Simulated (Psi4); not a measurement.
**C2H4F2 (1,1-difluoroethane): wB97M-V/6-311+G(d,p)**

Aim: the vertical ionisation energy of C2H4F2 (1,1-difluoroethane) at wB97M-V/6-311+G**, from 2 runs. 

The calculation is run with Psi4 1.11.

1 further run of the same task is left out (set aside as unsound or not needed).

**Experimental background.**

NIST CCCBDB quotes, for the gas: dipole moment 2.27 D.

How close the calculation comes is told below.

## Step 1: The system as given

C2H4F2: 8 atoms, total charge 0, spin state singlet. SMILES: `CC(F)F`. The shape is that of a PBE0-D4/def2-TZVP optimisation.

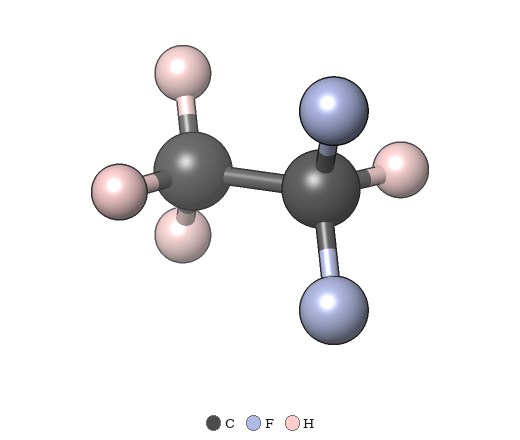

The structure, seen from a chosen angle (carbon dark grey, fluorine light blue, hydrogen pink).

## Step 2: A single-point energy at wB97M-V/6-311+G(d,p)

Input file job.inp:

```
memory 1600 mb

molecule {
  C
  C 1 r2
  F 2 r3 1 a3
  F 2 r4 3 a4 1 d4
  H 1 r5 2 a5 3 d5
  H 1 r6 5 a6 2 d6
  H 1 r7 6 a7 5 d7
  H 2 r8 3 a8 4 d8

  r2 = 1.497153
  r3 = 1.360582
  a3 = 110.30092
  r4 = 1.36068
  a4 = 107.00015
  d4 = 119.98769
  r5 = 1.090884
  a5 = 109.42449
  d5 = 58.94409
  r6 = 1.090536
  a6 = 109.31004
  d6 = 120.3418
  r7 = 1.090462
  a7 = 109.05813
  d7 = -119.46849
  r8 = 1.095098
  a8 = 107.46292
  d8 = 115.15348
  symmetry c1
}

set basis 6-311+G**
set reference rks
set puream true
set e_convergence 1e-09
set d_convergence 1e-08
set scf_type pk
set dft_radial_points 99
set dft_spherical_points 590

E, wfn = energy("wb97m-v", return_wfn=True)
```

Started as:

```bash
psi4 job.inp job.out -n 1
```

job.out:

```text
[...]
  Running in c1 symmetry.
[...]
  Nuclear repulsion =  132.710588989143417
[...]
  Multiplicity = 1
[...]
  Nalpha       = 17
  Nbeta        = 17
[...]
    Number of basis functions: 112
[...]
   @RKS iter   1:  -278.16400027846561   -3.92216e-01   5.10559e-03 DIIS/ADIIS
[...]
   @RKS iter  12:  -278.30467014045587   -6.25278e-13   2.24261e-09 DIIS
[...]
    Orbital Energies [Eh]
    ---------------------
    Doubly Occupied:
       1A    -24.913143     2A    -24.913108     3A    -10.510080
       4A    -10.356453     5A     -1.393582     6A     -1.334585
       7A     -0.907022     8A     -0.775897     9A     -0.675212
      10A     -0.664316    11A     -0.623880    12A     -0.551942
      13A     -0.534442    14A     -0.525233    15A     -0.504917
      16A     -0.501526    17A     -0.449243
[...]
  @RKS Final Energy:  -278.30467014045587
   => Energetics <=
    Nuclear Repulsion Energy =            132.7105889891434174
    One-Electron Energy =                -646.8037546896018739
    Two-Electron Energy =                 259.6117984166889983
    DFT Exchange-Correlation Energy =     -23.9609233283068477
    Empirical Dispersion Energy =           0.0000000000000000
    VV10 Nonlocal Energy =                  0.1376204716205027
    Total Energy =                       -278.3046701404558689
[...]
 Multipole Moments:
 ------------------------------------------------------------------------------------
     Multipole            Electronic (a.u.)      Nuclear  (a.u.)        Total (a.u.)
 ------------------------------------------------------------------------------------
 L = 1.  Multiply by 2.5417464519 to convert [e a0] to [Debye]
 Dipole X            :         -1.8614539            2.4446374            0.5831835
 Dipole Y            :         -1.1187960            1.4691271            0.3503311
 Dipole Z            :          4.9007536           -5.5703105           -0.6695569
 Magnitude           :                                                    0.9545373
[...]
```

It took 2.3 min on 1 thread of AMD EPYC 9R14 (Zen 4), shared host; peak memory 0.82 GiB.

## Step 3: The doublet cation at the same level

Input file calc.inp:

```
memory 1600 MB

molecule geom {
  1 2
  C      0.003300     0.777600     0.023300
  C     -0.052000    -0.718200    -0.008200
  F      0.925500    -1.243400     0.779100
  F      0.168200    -1.172100    -1.271900
  H      0.981400     1.111900    -0.325400
  H     -0.157200     1.132800     1.041800
  H     -0.771000     1.190600    -0.624000
  H     -1.006100    -1.136400     0.329500
  symmetry c1
}

set basis 6-311+G**
set reference uks
set puream true
set e_convergence 1e-09
set d_convergence 1e-08
set scf_type pk
set dft_radial_points 99
set dft_spherical_points 590
set maxiter 200

e_tot = energy('wb97m-v')
```

Started as:

```bash
psi4 -n 1 calc.inp calc.out
```

calc.out:

```text
[...]
  Running in c1 symmetry.
[...]
  Nuclear repulsion =  132.710581920423635
[...]
  Multiplicity = 2
[...]
  Nalpha       = 17
  Nbeta        = 16
[...]
    Number of basis functions: 112
[...]
   @UKS iter   1:  -277.72425885724715    4.75248e-02   4.35921e-03 ADIIS/DIIS
[...]
   @UKS iter  18:  -277.84303132416801   -3.24007e-12   5.63451e-09 DIIS
[...]
   @S^2 Observed:                7.527244134E-01
[...]
    Orbital Energies [Eh]
    ---------------------
    Alpha Occupied:
       1A    -25.242435     2A    -25.242430     3A    -10.839284
       4A    -10.637643     5A     -1.707295     6A     -1.648272
       7A     -1.206715     8A     -1.071464     9A     -0.984994
      10A     -0.967151    11A     -0.918988    12A     -0.864297
      13A     -0.830590    14A     -0.821390    15A     -0.775124
      16A     -0.771390    17A     -0.764829
    Alpha Virtual:
      18A     -0.136586    19A     -0.105958    20A     -0.104377
      21A     -0.095989    22A     -0.076175    23A     -0.065099
      24A     -0.053090    25A     -0.023339    26A     -0.016515
[...]
  @UKS Final Energy:  -277.84303132416801
   => Energetics <=
    Nuclear Repulsion Energy =            132.7105819204236354
    One-Electron Energy =                -636.7243603554136371
    Two-Electron Energy =                 249.7637923066944836
    DFT Exchange-Correlation Energy =     -23.7277968795415184
    Empirical Dispersion Energy =           0.0000000000000000
    VV10 Nonlocal Energy =                  0.1347516836690268
    Total Energy =                       -277.8430313241680096
[...]
 Multipole Moments:
 ------------------------------------------------------------------------------------
     Multipole            Electronic (a.u.)      Nuclear  (a.u.)        Total (a.u.)
 ------------------------------------------------------------------------------------
 L = 1.  Multiply by 2.5417464519 to convert [e a0] to [Debye]
 Dipole X            :          1.4630786           -2.4677971           -1.0047185
 Dipole Y            :         -4.5712601            5.6432636            1.0720035
 Dipole Z            :         -0.6991442            1.1074789            0.4083348
 Magnitude           :                                                    1.5249224
[...]
```

Wall time 4 min (1 thread of AMD EPYC 9R14 (Zen 4), shared host); peak memory 0.82 GiB.

## Step 4: Summary of results

Level: wB97M-V/6-311+G**.

| quantity | value |
| --- | --- |
| singlet C2H4F2: total energy | -278.30467 Eh |
| singlet C2H4F2: dipole moment | 2.43 D |
| singlet C2H4F2: HOMO energy | -12.22 eV |
| singlet C2H4F2: LUMO energy | 1.08 eV |
| singlet C2H4F2: HOMO–LUMO gap | 13.31 eV |
| doublet cation: total energy | -277.84303 Eh |
| doublet cation: HOMO energy (highest over α and β) | -20.68 eV |
| doublet cation: LUMO energy (lowest over α and β) | -12.93 eV |
| doublet cation: ⟨S²⟩ | 0.753 |
| vertical ionisation energy (to the doublet cation) | 12.562 eV |

What this shows: The vertical ionisation energy comes to 12.56 eV (1212 kJ/mol). The negative HOMO energy of the first species, 12.22 eV, lies 0.34 eV below that difference. At wB97M-V/6-311+G**: The measured dipole moment is 2.27 D (NIST CCCBDB); the computed value is 0.16 D (7 %) too high.
